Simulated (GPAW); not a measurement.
# The band structure of LiBr with and without spin–orbit coupling

LiBr in the cubic space group Fm3̄m, a = 5.501 Å. Bands by PBE in GPAW; spin–orbit coupling was added to the finished states, not iterated to self-consistency. Each panel has its zero at its own valence-band top.

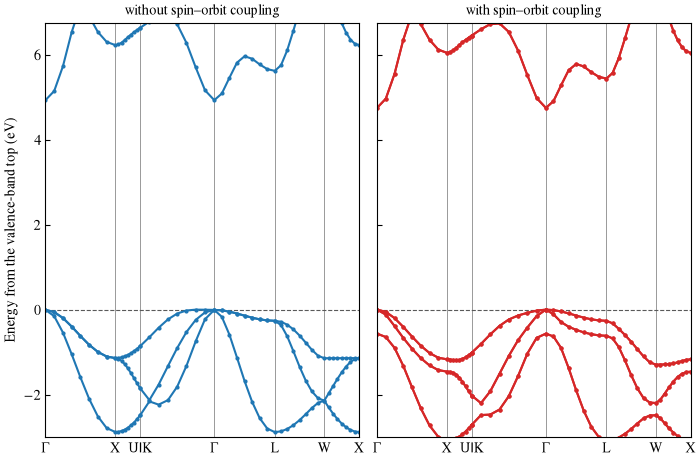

With spin–orbit coupling the gap on this path goes from 4.93 to 4.75 eV.

Values given without a source come from calculations.

Measured cost of this study's runs, whether or not they are used above (GPAW, PBE, LiBr, 2 atoms, cutoff 600 eV), all on 4 MPI ranks of Arm Neoverse V1, shared host:

| run | k-mesh | wall time |
| --- | --- | --- |
| SCF | 8×8×8 | 5.6 s |
| bands | – | 6.4 s |

Each time is that of one step. Some steps read the files of earlier runs, which need not all be listed here.
